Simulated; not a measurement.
# K on the P site in KPF₆: how the atoms around it move

K on the P site in KPF₆, a crystal with space group R3̄: charge state −4, in a supercell of 64 atoms. The atoms were relaxed with PBEsol.

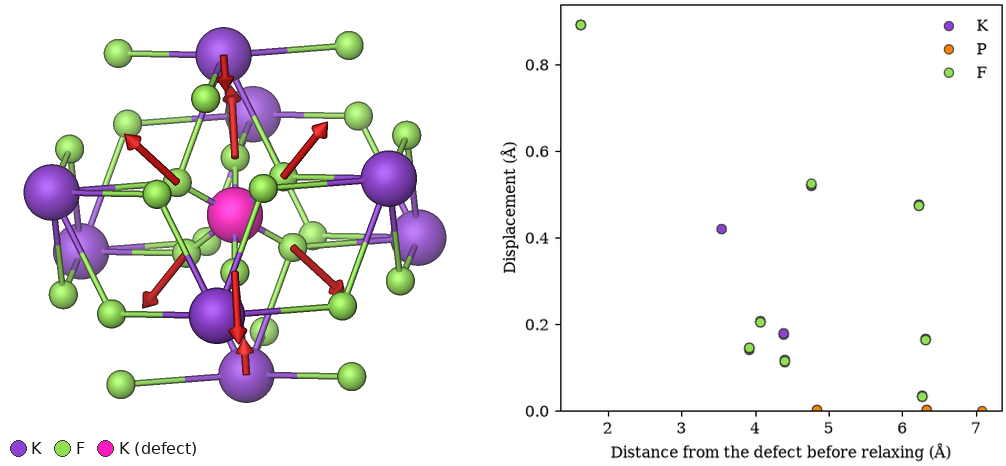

Left: the surroundings of the defect before relaxing, with arrows 2 times as long as the displacements. Right: how far each other atom moves.

The nearest neighbours of the K atom are six F. Their distance from it grows from 1.63 to 2.51 Å on average. The largest displacement of another atom is 0.89 Å; beyond 4.8 Å, half the shortest distance between a defect and its periodic image, no atom moves by more than 0.48 Å.

Run time: 1.9 min on 4 threads of Arm Neoverse V1, shared host (relaxation of atoms, PBEsol, K9P7F48, 64 atoms, charge -4, k-mesh 1×1×1, cutoff 420 eV).
